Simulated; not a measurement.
**CH₃AlBClO: one molecule under many settings**

How do the results and run time of CH₃AlBClO respond when the settings are drawn wide?

Program: an electronic-structure code, Gaussian basis. Level of theory: the settings change from run to run. These are calculated values, not measurements.

### 1 The relaxed structure

The structure was relaxed beforehand with PBE0-D4 in a triple-zeta def2 set.

SMILES `[AlH2][C]1(Cl)BO1`, 8 atoms, charge 0, spin multiplicity 1.

Atoms are counted from 1 here; the program's logs count them from 0.

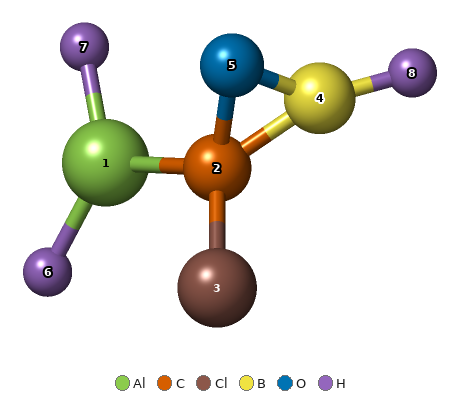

The structure; aluminium green, carbon orange, chlorine brown, boron yellow, oxygen blue, hydrogen purple; atoms are numbered from 1 in the order of the file.

### 2 B3LYP5/6-31++G**

Set apart from the defaults: relativity set to none.

File in.yaml:

```yaml
crystal:
  periodic: [false, false, false]
  atoms:
    - {symbol: Al, position_ang: [-0.250247, 1.525539, -0.234202]}
    - {symbol: C, position_ang: [0.284988, -0.266120, 0.342089]}
    - {symbol: Cl, position_ang: [1.108481, -0.357741, 1.917941]}
    - {symbol: B, position_ang: [-0.176394, -1.613472, -0.189556]}
    - {symbol: O, position_ang: [0.954279, -1.137531, -0.692451]}
    - {symbol: H, position_ang: [-0.336292, 2.688230, 0.830349]}
    - {symbol: H, position_ang: [-0.643301, 1.685573, -1.758800]}
    - {symbol: H, position_ang: [-0.849415, -2.581478, -0.271370]}
basis:
  gaussian: {orbitals: "6-31++G**"}
hamiltonian: {xc: {name: B3LYP5}, pseudopotentials: {relativity: none}}
```

Started as:

```bash
$ dft run in.yaml --threads 2 --pin off --events-out ev --progress --plain --max-ram 4352MiB
```

The program printed:

```text
Functional definition: B3LYP5
  name "B3LYP5"
  cite "Stephens, Devlin, Chabalowski & Frisch, J. Phys. Chem. 98, 11623 (1994) doi:10.1021/j100096a001"
  cite "Becke, Phys. Rev. A 38, 3098 (1988) doi:10.1103/PhysRevA.38.3098"
  cite "Lee, Yang & Parr, Phys. Rev. B 37, 785 (1988) doi:10.1103/PhysRevB.37.785"
  cite "Vosko, Wilk & Nusair, Can. J. Phys. 58, 1200 (1980) doi:10.1139/p80-159"
  parameter a0 = 0.2
  parameter ax = 0.72
  parameter ac = 0.81
  exchange = (1 - a0 - ax)*slater_x + ax*b88_x + a0*exact_x
  correlation = (1 - ac)*vwn5_c + ac*lyp_c
1194 factors; their error is unknown
mean field evaluation 1: about -22915.3840 eV, gradient 5.7e1 eV
mean field evaluation 2: about -22890.3407 eV, gradient 1.2e2 eV
mean field evaluation 4: about -22922.3519 eV, gradient 1.4e1 eV
mean field evaluation 8: about -22922.8182 eV, gradient 3.4e-1 eV
mean field evaluation 16: about -22922.8184 eV, gradient 3.2e-5 eV
mean field -22922.81835230 eV, -842.3980368026 hartree, gradient 3.2e-5 eV, S^2 0.000000; 0 other end points of the search recorded, 0 dependent functions left out
reference -22922.81868416 eV, -842.3980489983 hartree; 26, 26 occupied and 95, 95 virtual orbitals, 1194 factors
Total energy: -22922.81868416 eV, -842.3980489983 hartree
```

Wall time 2.8 s (2 threads of Arm Neoverse V1, shared host).

### 3 PBE0-DH/cc-pVDZ

Edit in.yaml of step 2 so:

```diff
@@ -12,3 +12,3 @@
 basis:
-  gaussian: {orbitals: "6-31++G**"}
-hamiltonian: {xc: {name: B3LYP5}, pseudopotentials: {relativity: none}}
+  gaussian: {orbitals: cc-pVDZ}
+hamiltonian: {xc: {name: PBE0-DH}}
```

Launched as before.

The program printed:

```text
Functional definition: PBE0-DH
  name "PBE0-DH"
  cite "Brémond & Adamo, J. Chem. Phys. 135, 024106 (2011) doi:10.1063/1.3604569"
  cite "Perdew, Burke & Ernzerhof, Phys. Rev. Lett. 77, 3865 (1996) doi:10.1103/PhysRevLett.77.3865"
  parameter a = 1/2
  parameter c = 1/8
  exchange = (1 - a)*pbe_x + a*exact_x
  correlation = (1 - c)*pbe_c + c*(mp2_os + mp2_ss)
897 factors; integrals over basis functions are off by at most 8.5e-4 eV
mean field evaluation 1: about -22909.4643 eV, gradient 3.2e1 eV
mean field evaluation 2: about -22909.8147 eV, gradient 3.2e1 eV
mean field evaluation 4: about -22911.9462 eV, gradient 4.5e0 eV
mean field evaluation 8: about -22911.9988 eV, gradient 5.5e-1 eV
mean field evaluation 16: about -22911.9996 eV, gradient 1.1e-4 eV
mean field -22911.99963622 eV, -842.0004563200 hartree, gradient 7.3e-6 eV, S^2 0.000000; 0 other end points of the search recorded, 0 dependent functions left out
13 core orbitals not correlated: weight in the atoms' cores, before any rotation towards them, 1.000 or more for the frozen orbitals, at most 0.000 for the correlated occupied ones
reference -22911.99965766 eV, -842.0004571078 hartree; 13, 13 occupied and 67, 67 virtual orbitals, 897 factors
second order -20.45226059 eV of doubles, -0.00000000 eV of singles
Total energy: -22914.55619023 eV, -842.0944079470 hartree
```

It took 3 s on 2 threads of Arm Neoverse V1, shared host.

### 4 BHLYP/aug-cc-pVTZ

Set apart from the defaults: finite nuclei, high accuracy, the search for lower states set to light.

Edit in.yaml of step 3 so:

```diff
@@ -12,3 +12,6 @@
 basis:
-  gaussian: {orbitals: cc-pVDZ}
-hamiltonian: {xc: {name: PBE0-DH}}
+  gaussian: {orbitals: aug-cc-pVTZ, nuclear_model: gaussian}
+hamiltonian: {xc: {name: BHLYP}}
+accuracy: high
+scf: {lower_state_search: light}
+output: {forces: true}
```

Launched as before.

The program printed:

```text
Functional definition: BHLYP
  name "BHLYP"
  cite "Becke, J. Chem. Phys. 98, 1372 (1993) doi:10.1063/1.464304"
  cite "Becke, Phys. Rev. A 38, 3098 (1988) doi:10.1103/PhysRevA.38.3098"
  cite "Lee, Yang & Parr, Phys. Rev. B 37, 785 (1988) doi:10.1103/PhysRevB.37.785"
  parameter a = 0.5
  exchange = (1 - a)*b88_x + a*exact_x
  correlation = lyp_c
4648 factors; integrals over basis functions are off by at most 3.4e-9 eV
mean field evaluation 1: about -22923.2083 eV, gradient 4.7e1 eV
mean field evaluation 2: about -22919.7274 eV, gradient 6.5e1 eV
mean field evaluation 4: about -22927.7412 eV, gradient 4.4e0 eV
mean field evaluation 8: about -22927.9193 eV, gradient 1.9e-1 eV
mean field evaluation 16: about -22927.9194 eV, gradient 9.5e-5 eV
mean field -22927.91940458 eV, -842.5854970162 hartree, gradient 5.6e-8 eV, S^2 0.000000; 0 other end points of the search recorded, 0 dependent functions left out
the calculation of the forces begins
reference -22927.91943809 eV, -842.5854982477 hartree; 26, 26 occupied and 281, 281 virtual orbitals, 4648 factors
Total energy: -22927.91943809 eV, -842.5854982477 hartree
Atom 0 at    -0.250247     1.525539    -0.234202 Å, force    -0.034991     0.137331    -0.070370 eV/Å
Atom 1 at     0.284988    -0.266120     0.342089 Å, force    -0.082793    -0.255179    -0.328324 eV/Å
Atom 2 at     1.108481    -0.357741     1.917941 Å, force     0.096546    -0.016781     0.135898 eV/Å
Atom 3 at    -0.176394    -1.613472    -0.189556 Å, force     0.329043     0.046655    -0.180682 eV/Å
Atom 4 at     0.954279    -1.137531    -0.692451 Å, force    -0.523923    -0.014943     0.363228 eV/Å
Atom 5 at    -0.336292     2.688230     0.830349 Å, force     0.011801    -0.140742    -0.131790 eV/Å
Atom 6 at    -0.643301     1.685573    -1.758800 Å, force     0.043493    -0.015131     0.183099 eV/Å
Atom 7 at    -0.849415    -2.581478    -0.271370 Å, force     0.160824     0.258790     0.028942 eV/Å
Dipole moment:    -0.369470     0.040819    -0.146149 e Å
```

Run time: 71 s. Hardware: 2 threads of Arm Neoverse V1, shared host; peak memory 3 GiB.

Largest force 0.638 eV/Å, dipole 1.92 D.

### 5 wB97/pcseg-2

This run has high accuracy.

Edit in.yaml of step 4 so:

```diff
@@ -12,6 +12,5 @@
 basis:
-  gaussian: {orbitals: aug-cc-pVTZ, nuclear_model: gaussian}
-hamiltonian: {xc: {name: BHLYP}}
+  gaussian: {orbitals: pcseg-2}
+hamiltonian: {xc: {name: wB97}}
 accuracy: high
-scf: {lower_state_search: light}
 output: {forces: true}
```

Same command.

The program printed:

```text
Functional definition: wB97
  name "wB97"
  cite "Chai & Head-Gordon, J. Chem. Phys. 128, 084106 (2008) doi:10.1063/1.2834918"
  cite "Becke, J. Chem. Phys. 107, 8554 (1997) doi:10.1063/1.475007"
  parameter omega = 0.4/bohr
  parameter cx1 = 1.13116
  parameter cx2 = -2.74915
  parameter cx3 = 12.0900
  parameter cx4 = -5.71642
  parameter css1 = -2.55352
  parameter css2 = 11.8926
  parameter css3 = -26.9452
  parameter css4 = 17.0927
  parameter cos1 = 3.99051
  parameter cos2 = -17.0066
  parameter cos3 = 1.07292
  parameter cos4 = 8.88211
  # The coefficients of nought are those of the uniform gas.
  exchange = spin_sum(e_x_unif_sr(omega)*poly(b97_u_x, 1, cx1, cx2, cx3, cx4)) + exact_x_lr(omega)
  correlation = spin_sum(e_c_pw_same_spin*poly(b97_u_same, 1, css1, css2, css3, css4))
      + integral(e_c_pw_opposite_spin*poly(b97_u_opposite, 1, cos1, cos2, cos3, cos4))
3577 factors; integrals over basis functions are off by at most 1.6e-8 eV
714 factors; integrals over basis functions are off by at most 6.8e-9 eV
mean field evaluation 1: about -22925.2460 eV, gradient 4.4e1 eV
mean field evaluation 2: about -22924.1511 eV, gradient 5.4e1 eV
mean field evaluation 4: about -22929.1392 eV, gradient 2.5e0 eV
mean field evaluation 8: about -22929.1461 eV, gradient 1.6e-1 eV
mean field evaluation 16: about -22929.1463 eV, gradient 8.0e-5 eV
mean field -22929.14628206 eV, -842.6305839320 hartree, gradient 5.1e-8 eV, S^2 0.000000; 0 other end points of the search recorded, 0 dependent functions left out
the calculation of the forces begins
reference -22929.14628081 eV, -842.6305838862 hartree; 26, 26 occupied and 174, 174 virtual orbitals, 3577 factors
Total energy: -22929.14628081 eV, -842.6305838862 hartree
Atom 0 at    -0.250247     1.525539    -0.234202 Å, force    -0.026831     0.088234    -0.056500 eV/Å
Atom 1 at     0.284988    -0.266120     0.342089 Å, force     0.059067    -0.106328     0.038450 eV/Å
Atom 2 at     1.108481    -0.357741     1.917941 Å, force    -0.036823     0.003038    -0.134247 eV/Å
Atom 3 at    -0.176394    -1.613472    -0.189556 Å, force    -0.149246    -0.063011     0.068544 eV/Å
Atom 4 at     0.954279    -1.137531    -0.692451 Å, force     0.129168     0.184757     0.042773 eV/Å
Atom 5 at    -0.336292     2.688230     0.830349 Å, force     0.010732    -0.093750    -0.084362 eV/Å
Atom 6 at    -0.643301     1.685573    -1.758800 Å, force     0.031685    -0.011873     0.125174 eV/Å
Atom 7 at    -0.849415    -2.581478    -0.271370 Å, force    -0.017753    -0.001065     0.000168 eV/Å
Dipole moment:    -0.358584     0.044055    -0.155218 e Å
```

Wall time 48 s (2 threads of Arm Neoverse V1, shared host); peak memory 1.4 GiB.

Largest force 0.229 eV/Å, dipole 1.89 D.

### 6 B97/def2-SVPD

Options: unrestricted orbitals, atoms shaken by 0.03 Å.

File in.yaml:

```yaml
crystal:
  periodic: [false, false, false]
  atoms:
    - {symbol: Al, position_ang: [-0.257808, 1.507691, -0.234573]}
    - {symbol: C, position_ang: [0.214047, -0.280247, 0.356938]}
    - {symbol: Cl, position_ang: [1.064228, -0.340544, 1.945869]}
    - {symbol: B, position_ang: [-0.223806, -1.627937, -0.203709]}
    - {symbol: O, position_ang: [0.911580, -1.152395, -0.719637]}
    - {symbol: H, position_ang: [-0.314602, 2.689759, 0.855648]}
    - {symbol: H, position_ang: [-0.623306, 1.683806, -1.789577]}
    - {symbol: H, position_ang: [-0.865094, -2.589204, -0.296403]}
basis:
  gaussian: {orbitals: def2-SVPD}
magnetization: {spin_polarized: true, initial_magnetization: 0}
hamiltonian: {xc: {name: B97}}
output: {forces: true}
```

Launched as before.

The program printed:

```text
Functional definition: B97
  name "B97"
  cite "Becke, J. Chem. Phys. 107, 8554 (1997) doi:10.1063/1.475007"
  parameter cx = 0.1943
  parameter cx0 = 0.8094
  parameter cx1 = 0.5073
  parameter cx2 = 0.7481
  parameter css0 = 0.1737
  parameter css1 = 2.3487
  parameter css2 = -2.4868
  parameter cos0 = 0.9454
  parameter cos1 = 0.7471
  parameter cos2 = -4.5961
  exchange = spin_sum(e_x_unif_s*poly(b97_u_x, cx0, cx1, cx2)) + cx*exact_x
  correlation = spin_sum(e_c_pw_same_spin*poly(b97_u_same, css0, css1, css2))
      + integral(e_c_pw_opposite_spin*poly(b97_u_opposite, cos0, cos1, cos2))
1219 factors; their error is unknown
mean field evaluation 1: about -22910.8780 eV, gradient 3.2e1 eV
mean field evaluation 2: about -22895.0947 eV, gradient 6.9e1 eV
mean field evaluation 4: about -22915.2969 eV, gradient 5.7e0 eV
mean field evaluation 8: about -22915.4466 eV, gradient 5.2e-2 eV
mean field evaluation 16: about -22915.5347 eV, gradient 8.8e-5 eV
mean field -22915.53468021 eV, -842.1303667904 hartree, gradient 8.8e-5 eV, S^2 0.000000; 0 other end points of the search recorded, 0 dependent functions left out
the calculation of the forces begins
reference -22915.53471807 eV, -842.1303681818 hartree; 26, 26 occupied and 112, 112 virtual orbitals, 1219 factors
Total energy: -22915.53471807 eV, -842.1303681818 hartree
Atom 0 at    -0.257808     1.507691    -0.234573 Å, force    -0.195656     0.790299    -0.169919 eV/Å
Atom 1 at     0.214047    -0.280247     0.356938 Å, force     0.261077    -0.283882    -0.178163 eV/Å
Atom 2 at     1.064228    -0.340544     1.945869 Å, force     0.069497    -0.108064     0.109038 eV/Å
Atom 3 at    -0.223806    -1.627937    -0.203709 Å, force     0.628261     0.346549    -0.095508 eV/Å
Atom 4 at     0.911580    -1.152395    -0.719637 Å, force    -0.298630     0.182256     0.361246 eV/Å
Atom 5 at    -0.314602     2.689759     0.855648 Å, force    -0.001540    -0.246463    -0.280726 eV/Å
Atom 6 at    -0.623306     1.683806    -1.789577 Å, force     0.057657    -0.020142     0.290016 eV/Å
Atom 7 at    -0.865094    -2.589204    -0.296403 Å, force    -0.520666    -0.660554    -0.035983 eV/Å
Dipole moment:    -0.337927     0.024097    -0.135808 e Å
```

It took 14 s on 2 threads of Arm Neoverse V1, shared host; peak memory 0.55 GiB.

Largest force 0.842 eV/Å, dipole 1.75 D, ⟨S²⟩ 0.000.

[end of part 1 of 2]
